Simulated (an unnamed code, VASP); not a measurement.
# HfS2 in two plane-wave programs, part 2 of 2

One calculation is typed for both programs; each brings its own data sets and cutoff. How far apart do they land?

VASP 6.6.1 and the unnamed code.

So far: The structure; VASP: band structure, HSE06.

## Step 3: unnamed code: band structure, HSE06

Level of this step: the unnamed code beside VASP: Kohn-Sham DFT, plane waves, HSE06 (unnamed code).

The unnamed code runs on its default PAW (the set named soft_2) files.

The same cell, functional, mesh and smearing now go to the unnamed code, which takes its cutoff from its data sets.

input.yaml

```yaml
crystal:
  lattice:
    - [3.63966418, 0.0, 0.0]
    - [-1.81983209, 3.1520416411, 0.0]
    - [0.0, 0.0, 6.05556247]
  atoms:
    - { symbol: Hf, position: [0.0, 0.0, 0.0] }
    - { symbol: S, position: [0.66666667, 0.33333333, 0.76395205] }
    - { symbol: S, position: [0.33333333, 0.66666667, 0.23604795] }
hamiltonian:
  xc: { exchange: pbe, correlation: pbe, exx: { coeff: 0.25, omega: 0.2 } }
  pseudopotentials: { kind: paw }
kpoints:
  mp_grid: { grid: [4, 4, 3] }
  band_path:
    path:
      - [0.0, 0.0, 0.0]
      - [0.4, 0.0, 0.0]
      - [0.4, 0.2, 0.0]
      - [0.2, 0.2, 0.0]
      - [0.06667, 0.06667, 0.0]
      - [0.0, 0.0, 0.1]
      - [0.0, 0.0, 0.5]
      - [0.4, 0.0, 0.5]
      - [0.5, 0.0, 0.5]
      - [0.4, 0.2, 0.5]
      - [0.2, 0.2, 0.5]
      - [0.5, 0.0, 0.4]
      - [0.33333, 0.33333, 0.0]
      - [0.33333, 0.33333, 0.5]
    npoints: 1
scf:
  occupations: { method: gaussian, width: 0.02 }
  n_extra_bands: 7
output:
  forces: true
  stress: true
  eigenvalues: true
```

Launch:

```console
> dft run input.yaml --threads 4 --pin off --max-ram 9216MiB --backend cpu --events-out ev --progress --plain --runs-dir out
```

Numbers of over 12 decimals in the logs are rounded to 6 here.

Output:

```text
Warning: output.stress: scf.convergence.dr2_threshold = 1e-7 eV (the SCF's general default) is looser than the 3e-10 eV advised for a printed stress (1e-10 eV for each atom of the cell: 3). What an SCF threshold leaves in a stress goes as its square root, and in the free energy as the threshold itself, and one threshold admits the most on a small cell: [figures from the program's tests cut] Set scf.convergence.dr2_threshold to 3e-10 eV or tighter. The threshold is an SCF's pass mark: one that does not reach it within its budget of iterations ends unconverged, or closes short of it on a stop that the run arms, and scf.convergence.dr2_threshold's page says what that costs each kind of run
Warning: output.stress: scf.exx.energy_threshold = 1e-6 eV is looser than the 3e-8 eV advised for a stress under a hybrid functional (1e-8 eV for each atom of the cell: 3). Every SCF of the exchange loop can meet its threshold on dr2 while the loop round them stops early: no threshold on dr2 bounds what that leaves in the stress. Set scf.exx.energy_threshold to 3e-8 eV or tighter. The threshold is the loop's pass mark: a loop that does not reach it within its budget of cycles ends unconverged, and scf.exx.energy_threshold's page has the law
scf.n_extra_bands = 7 over 19 filled bands (N_el = 38.0): the run solves 26 bands
Engine: dft, aarch64-unknown-linux-gnu
Pseudopotentials: kind: paw
Pseudopotential: Hf, paw, valence charge 26, recommended cutoff 420 eV (normal), Hf.paw
Pseudopotential: S, paw, valence charge 6, recommended cutoff 420 eV (normal), S.paw
Functional definition: unnamed
  parameter a_1 = 0.25
  parameter omega_1 = 0.2/angstrom
  exchange = pbe_x + (-a_1)*pbe_x_sr(omega_1) + a_1*exact_x_sr(omega_1)
  correlation = pbe_c
Crystal: 3 atoms, lattice volume = 69.472 Å³
Basis set: ecut = 420 eV, 1317 PW (Γ), exchange–correlation on 50×50×90 points (8 copies of the dense FFT grid, shifted against one another)
Bands: 26, of which v1, the nominal top of the filled ones, is band 19 counted from 1 (18 counted from 0)
Symmetry: 12 space group operations
Space group: P-3m1 (ITA 164), of the structure as read, at distance tolerance 4.1e-5 Å
k-points: 9 of 48
Non-local potential: Hf, projectors of the file, l = 0: 3, l = 1: 2, l = 2: 2, l = 3: 3
Non-local potential: S, projectors of the file, l = 0: 2, l = 1: 2, l = 2: 2
PAW form: soft (Blöchl's): semilocal exchange-correlation on the pseudo side does not see the compensation charge
PAW frozen core: Hf, regenerated for the run's functional, and the local potential with it (the file was generated under x = pbe(κ = 0.804, μ = 0.219515), c = pbe(β = 0.066725))
PAW frozen core: S, regenerated for the run's functional, and the local potential with it (the file was generated under x = pbe(κ = 0.804, μ = 0.219515), c = pbe(β = 0.066725))
PAW one-centre angular grid: Hf, 590 points (default); XC on 64 Gauss nodes
PAW one-centre angular grid: S, 110 points (default); XC on 64 Gauss nodes
Initial density: superposition of atomic densities (neutral atoms: chi_scale 0, normalization atom), corrected by the library's trained network
Initial wavefunctions: pseudopotential atomic-orbital guess
Functional: x = pbe(κ = 0.804, μ = 0.219515), c = pbe(β = 0.066725), warm-up for x = pbe(κ = 0.804, μ = 0.219515) + 0.25 (exact − pbe) at short range (hse, ω = 0.2 Å⁻¹), c = pbe(β = 0.066725)
SCF iter   1: F=—  HF=-17530.109512 eV  |F-HF|=—  |Δ(HF+E_count)|=         —  Δρ=1.69e-3  dr2=1.32e-3  ethr=1.77e-3  ⟨swp⟩=9.3  Hψ=1016  notcnv=0
preconditioner: auto → none  [insulator: Δε(μ)=1.247 eV  Ē_g=13.255 eV  σ=0.020 eV  W_gap=1.00  n_scr=22 (ndim 8)  ℏωp=24.4 eV  f_vac=0.109  D(μ)=0.00/eV (n_scr^D=0)]
SCF iter   2: F=—  HF=-17530.109417 eV  |F-HF|=—  |Δ(HF+E_count)|=   9.55e-5  Δρ=7.43e-4  dr2=2.06e-4  ethr=3.47e-6  ⟨swp⟩=5.3  Hψ=811  notcnv=0  defer=2
SCF iter   3: F=-17530.109683 eV  HF=-17530.109602 eV  |F-HF|=8.06e-5  |Δ(HF+E_count)|=   1.85e-4  Δρ=3.76e-4  dr2=4.67e-5  ethr=5.41e-7  ⟨swp⟩=3.1  Hψ=550  notcnv=0  defer=1
SCF 1 stopped early in 3 iterations: F = -17530.109683 eV  dr2 = 4.67e-5
  greatest PAW one-centre occupation: 0.999 electrons in one spin orbital (limit 2), on the Hf atom at site 0 (counted from 0), in its partial waves of l = 0
Initial density: handed on by an earlier stage of this run
Initial wavefunctions: those handed on with the density
Functional: x = pbe(κ = 0.804, μ = 0.219515) + 0.25 (exact − pbe) at short range (hse, ω = 0.2 Å⁻¹), c = pbe(β = 0.066725)
Exchange kernel: α = 0.2500, screened, ω = 0.2000 Å⁻¹, Wigner–Seitz truncation, v(0) = 1100.5099 eV·Å³, q-mesh 4×4×3, nearest image of the exchange supercell L = 14.56 Å, pair-density grid 18×18×27, without the augmentation charges, whose exchange is taken in its separable form by FFT convolution over the k-point mesh (sized by the pseudopotential files, 24×24×45 at the most), smooth part of the exact exchange by density-matrix convolution
Frozen-core exchange: fock
SCF iter   1: F=—  HF=-17531.871595 eV  |F-HF|=—  |Δ(HF+E_count)|=         —  Δρ=6.30e-3  dr2=5.47e-2  ethr=1.23e-6  ⟨swp⟩=8.7  Hψ=1212  notcnv=0
preconditioner: auto → none  [insulator: Δε(μ)=2.188 eV  Ē_g=16.381 eV  σ=0.020 eV  W_gap=1.00  n_scr=22 (ndim 8)  ℏωp=24.4 eV  f_vac=0.109  D(μ)=0.00/eV (n_scr^D=0)]
[...]
SCF iter   7: F=—  HF=-17531.826741 eV  |F-HF|=—  |Δ(HF+E_count)|=   2.47e-4  Δρ=1.50e-4  dr2=4.57e-5  ethr=3.95e-8  ⟨swp⟩=4.4  Hψ=649  notcnv=0
iter 8 solved again at ethr=6.04e-10 eV; its pass at ethr=3.95e-8 eV (dr2=2.30e-7 eV) is discarded
SCF iter   8: F=-17531.826727 eV  HF=-17531.826727 eV  |F-HF|=4.77e-8  |Δ(HF+E_count)|=   1.40e-5  Δρ=2.39e-5  dr2=1.18e-6  ethr=6.04e-10  ⟨swp⟩=4.9  Hψ=1118  notcnv=0  defer=3
SCF 2 stopped early in 8 iterations: F = -17531.826727 eV  dr2 = 1.18e-6
  Residual-converged pass: ⟨swp⟩=3.0  Hψ=478  notcnv=0  max |occ|·‖R‖ = 6.6e-6 eV (tolerance 6.7e-6 eV)  dr2=1.18e-6  dr2_onsite=1.10e-7  max |Δocc| = 0.0e0
  greatest PAW one-centre occupation: 1.002 electrons in one spin orbital (limit 2), on the Hf atom at site 0 (counted from 0), in its partial waves of l = 0
hybrid outer 1: dexx = +1.528e-2 eV, tail = 1.13e-3 eV
Exchange kernel: α = 0.2500, screened, ω = 0.2000 Å⁻¹, Wigner–Seitz truncation, v(0) = 1100.5099 eV·Å³, q-mesh 4×4×3, nearest image of the exchange supercell L = 14.56 Å, pair-density grid 18×18×27, without the augmentation charges, whose exchange is taken in its separable form by FFT convolution over the k-point mesh (sized by the pseudopotential files, 24×24×45 at the most), smooth part of the exact exchange by density-matrix convolution
Frozen-core exchange: fock
SCF iter   1: F=—  HF=-17531.826497 eV  |F-HF|=—  |Δ(HF+E_count)|=         —  Δρ=9.89e-5  dr2=1.27e-5  ethr=1.49e-5  ⟨swp⟩=2.3  Hψ=471  notcnv=0
preconditioner: auto → none  [insulator: Δε(μ)=2.122 eV  Ē_g=16.115 eV  σ=0.020 eV  W_gap=1.00  n_scr=22 (ndim 8)  ℏωp=24.4 eV  f_vac=0.110  D(μ)=0.00/eV (n_scr^D=0)]
SCF iter   2: F=—  HF=-17531.826494 eV  |F-HF|=—  |Δ(HF+E_count)|=   2.54e-6  Δρ=2.87e-5  dr2=4.10e-7  ethr=3.25e-8  ⟨swp⟩=3.0  Hψ=455  notcnv=0
SCF iter   3: F=—  HF=-17531.826495 eV  |F-HF|=—  |Δ(HF+E_count)|=   1.22e-6  Δρ=8.19e-6  dr2=6.86e-8  ethr=6.78e-10  ⟨swp⟩=4.1  Hψ=693  notcnv=0
SCF iter   4: F=—  HF=-17531.826495 eV  |F-HF|=—  |Δ(HF+E_count)|=   2.44e-8  Δρ=1.33e-6  dr2=2.53e-9  ethr=1.57e-10  ⟨swp⟩=3.0  Hψ=504  notcnv=0
SCF iter   5: F=-17531.826495 eV  HF=-17531.826495 eV  |F-HF|=6.40e-10  |Δ(HF+E_count)|=   1.78e-8  Δρ=1.09e-6  dr2=9.36e-10  ethr=2.14e-12  ⟨swp⟩=4.4  Hψ=775  notcnv=0  defer=1
SCF 3 converged in 5 iterations: F = -17531.826495 eV  dr2 = 9.36e-10
  Residual-converged pass: ⟨swp⟩=2.7  Hψ=417  notcnv=0  max |occ|·‖R‖ = 5.4e-7 eV (tolerance 5.4e-7 eV)  dr2=9.35e-10  dr2_onsite=4.43e-11  max |Δocc| = 0.0e0
hybrid outer 2: dexx = +1.439e-6 eV, tail = 8.20e-8 eV, Δε = 5.87e-3 eV (about 2.20e-4 eV left of the loop's levels), ΔF = 1.49e-2 eV/Å (tail 2.65e-3)
Exchange kernel: α = 0.2500, screened, ω = 0.2000 Å⁻¹, Wigner–Seitz truncation, v(0) = 1100.5099 eV·Å³, q-mesh 4×4×3, nearest image of the exchange supercell L = 14.56 Å, pair-density grid 18×18×27, without the augmentation charges, whose exchange is taken in its separable form by FFT convolution over the k-point mesh (sized by the pseudopotential files, 24×24×45 at the most), smooth part of the exact exchange by density-matrix convolution
Frozen-core exchange: fock
SCF iter   1: F=—  HF=-17531.826495 eV  |F-HF|=—  |Δ(HF+E_count)|=         —  Δρ=2.86e-6  dr2=3.54e-9  ethr=1.08e-9  ⟨swp⟩=5.4  Hψ=545  notcnv=0
preconditioner: auto → none  [insulator: Δε(μ)=2.124 eV  Ē_g=16.115 eV  σ=0.020 eV  W_gap=1.00  n_scr=22 (ndim 8)  ℏωp=24.4 eV  f_vac=0.110  D(μ)=0.00/eV (n_scr^D=0)]
SCF iter   2: F=-17531.826495 eV  HF=-17531.826495 eV  |F-HF|=2.84e-10  |Δ(HF+E_count)|=  3.71e-10  Δρ=5.84e-7  dr2=4.92e-10  ethr=6.72e-12  ⟨swp⟩=4.0  Hψ=581  notcnv=0
SCF 4 converged in 2 iterations: F = -17531.826495 eV  dr2 = 4.92e-10
  Residual-converged pass: ⟨swp⟩=3.0  Hψ=439  notcnv=0  max |occ|·‖R‖ = 8.8e-7 eV (tolerance 9.2e-7 eV)  dr2=4.95e-10  dr2_onsite=7.94e-11  max |Δocc| = 0.0e0
hybrid outer 3: dexx = +9.680e-10 eV, tail = 1.35e-9 eV, Δε = 1.22e-4 eV (about 2.75e-5 eV left of the loop's levels), ΔF = 1.03e-5 eV/Å (tail 2.62e-4)
NSCF: frozen V_eff on 14 k-points
hybrid SCF converged: 3 outer / 15 inner (+3 warm-up), last move |dexx| = 9.68e-10 eV, tail = 1.35e-9 eV
Stability not checked: this state was not tested for a lower state beside it, because the functional holds exact exchange (a hybrid, or Hartree-Fock), whose exchange loop this test does not read (fock_operator; see scf.lower_state_search)
Free energy (F): -17531.826495 eV
Frozen-core exchange: fock
Harris-Foulkes:  -17531.826495 eV  (|F-HF|=2.84e-10)
Internal energy: -17531.826495 eV  (E = F + TS)
E sigma→0 (E₀):  -17531.826495 eV
Fermi energy:    8.887179 eV
--- Per-component energies (eV) ---
  E_band       = -322.632276
  E_kinetic    = 629.957165
  E_local      = -8452.742016  (includes V_loc(G=0)·N_el)
  E_nonlocal   = -1202.153306
  E_hartree    = 3897.014526
  E_xc         = -391.611429
  E_vxc        = -349.328410  (∫ρ·V_xc dr)
  E_exx        = -138.404504  (= α·E_x^exact, valence–valence)
  E_paw        = -8078.548445  (= ΣΔE_a)
  E_vpaw       = 1534.413962  (= ΣTr[D̂ρ^β])
  E_aug_tail   = 0.000002  (compensation charges beyond the density's cutoff)
  E_ewald      = -3796.304433
  E_core_change = 0.965945  (= ΣΔE_core)
  E_smearing   = -0.000000  (= −TS)
  E_closure    = 0.000001  (closes the sum)
  Σ components = -17531.826495   (vs F -17531.826495, Δ=0.00e0)
--- Forces (eV/Å), atoms counted from 1 ---
  atom   1  Hf    -0.00000000     0.00000000     0.00000000
  atom   2  S      0.00000000     0.00000000    -0.03752446
  atom   3  S     -0.00000000    -0.00000000     0.03752446
  max |Σ_I F_I| component: 5.26e-30 eV/Å
--- Stress (GPa, compression-positive) ---
        1.369978      -0.000000       0.000000
        0.000000       1.369978       0.000000
        0.000000       0.000000       1.159790
  P = ⅓ Tr σ = 1.2999 GPa (12.999 kbar)
--- Band table (eV; the first three rows and the last of 9) ---
  k-point 0: bands = [... 15 lower, 4.8057, 7.8129, 7.8254, 7.8254, 10.8546, 10.8546, 11.6216, 14.4615, ... 3 higher]
  k-point 1: bands = [... 15 lower, 4.8273, 6.6171, 7.7545, 7.7545, 10.8298, 10.8298, 11.8567, 14.7992, ... 3 higher]
  k-point 2: bands = [... 15 lower, 5.0541, 5.1023, 6.8042, 7.4716, 10.4804, 12.2115, 12.5046, 14.3920, ... 3 higher]
  k-point 8: bands = [... 15 lower, 4.8311, 5.4335, 5.6836, 6.4995, 11.4481, 11.8750, 13.0662, 14.3832, ... 3 higher]
```

Elapsed: 39 s, on 4 threads of Arm Neoverse V2, shared host; peak memory 0.8 GiB.

The column dr2 measures how far the density is from self-consistency, as an energy; F and HF (Harris–Foulkes) agree once it is small.

## Step 4: Comparison

Known differences besides the PAW data sets themselves: exact exchange at q = 0 is treated differently, which shows on coarse meshes; VASP keeps PBE cores, the unnamed code makes them for the functional; the data sets hold 38 valence electrons in the unnamed code (default PAW (the set named soft_2) files) and 22 in VASP; the cutoff is 420 eV in the unnamed code and 400 eV in VASP; VASP takes a coarser grid for exact exchange (PRECFOCK = Fast). Total energies have different zeros and are not compared.

Both answers:

```csv
quantity,unnamed code,VASP,difference
gap over the path points (eV),2.024,2.002,+0.022
```

Forces (eV/Å; atoms numbered as in POSCAR):

```csv
atom,"unnamed code x, y, z","VASP x, y, z"
Hf1,"0.000, 0.000, 0.000","0.000, 0.000, 0.000"
S2,"0.000, 0.000, -0.038","0.000, 0.000, 0.105"
S3,"0.000, 0.000, 0.038","0.000, 0.000, -0.105"
```

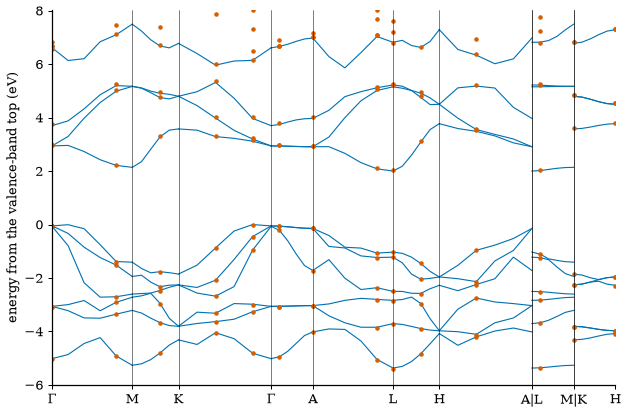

Bands from VASP (lines) and levels from the unnamed code (dots). Dots without a line are higher empty bands that the VASP plot leaves out.

Levels at points of the path, from each program's valence-band top (eV; 4 filled, then empty):

```csv
k (reciprocal lattice),unnamed code,VASP
0.000 0.000 0.000,-3.07 -0.07 -0.05 -0.05 2.98 2.98 3.74,-3.06 -0.07 -0.05 -0.05 2.94 2.94 3.70
0.400 0.000 0.000,-2.91 -2.71 -1.51 -1.39 2.24 5.04 5.24,-2.91 -2.70 -1.52 -1.38 2.21 4.99 5.20
0.400 0.200 0.000,-2.96 -2.47 -2.32 -1.77 3.31 4.79 4.95,-2.95 -2.46 -2.33 -1.76 3.28 4.75 4.91
0.200 0.200 0.000,-3.32 -2.69 -2.09 -0.88 3.32 4.01 5.37,-3.32 -2.68 -2.08 -0.87 3.29 3.98 5.32
0.067 0.067 0.000,-2.99 -0.96 -0.45 0.00 3.15 3.23 4.01,-2.98 -0.96 -0.45 0.00 3.12 3.20 3.97
0.000 0.000 0.100,-3.07 -0.22 -0.06 -0.06 2.97 2.97 3.79,-3.06 -0.22 -0.06 -0.06 2.94 2.94 3.75
0.000 0.000 0.500,-3.04 -1.72 -0.15 -0.15 2.94 2.94 4.02,-3.03 -1.72 -0.14 -0.14 2.91 2.91 3.97
0.400 0.000 0.500,-2.81 -2.37 -1.24 -1.06 2.11 5.07 5.16,-2.80 -2.36 -1.23 -1.07 2.09 5.01 5.12
0.500 0.000 0.500,-2.85 -2.50 -1.23 -1.03 2.02 5.21 5.27,-2.84 -2.50 -1.22 -1.03 2.00 5.15 5.22
0.400 0.200 0.500,-2.96 -2.58 -2.04 -1.46 3.11 4.80 4.96,-2.95 -2.58 -2.04 -1.46 3.09 4.75 4.91
```

The forces differ by 67 meV/Å r.m.s., which is 135.7 % of the r.m.s. force of 0.05 eV/Å (both taken over all components). Among the levels compared (up to four filled and three empty ones at each point), filled levels agree within 19 meV and empty ones within 58 meV.

## Step 5: Looking for the cause

The difference is large enough to ask for its cause, so further runs change the set-up of one program at a time, as the table lists.

```csv
run,r.m.s. force difference (meV/Å)
as above,67
"cores kept as stored, as VASP does",65
The unnamed code's larger PAW set (cutoff 620 eV),69
norm-conserving potentials (cutoff 789 eV),83
```

Wall times of the further runs, in the table's order: the unnamed code 40 s, the unnamed code 1.9 min and the unnamed code 37 s, on 4 threads of Arm Neoverse V2, shared host.

## Step 6: Results

```
r.m.s. force difference (band structure, HSE06) : 67 meV/Å
```

**Reading.** The r.m.s. force difference is 67 meV/Å (band structure, HSE06), beyond the 12 meV/Å picked in this series as the mark of a large difference. For band structure, HSE06: no further run halves the r.m.s. force difference; only the unnamed code's side was varied, and the unnamed code's runs with other potentials lie closer to each other than to VASP, which for this quantity points to VASP's side; this was not tested here. Differences of this kind measure data sets and numerical settings, not the functional's error against experiment.

[Lines on the potential files, build, host, timing and source positions are cut from VASP's logs without a mark.]

[Logs are printed without paths, hosts, clocks, repeated set-up lines and the standing remarks that a program may print on its own settings, such as how far it seeks lower states.]

[Hosts, paths, dates, database ids (printed as entryN), source tags and the programs' standing remarks are cut or masked in the printed files.]
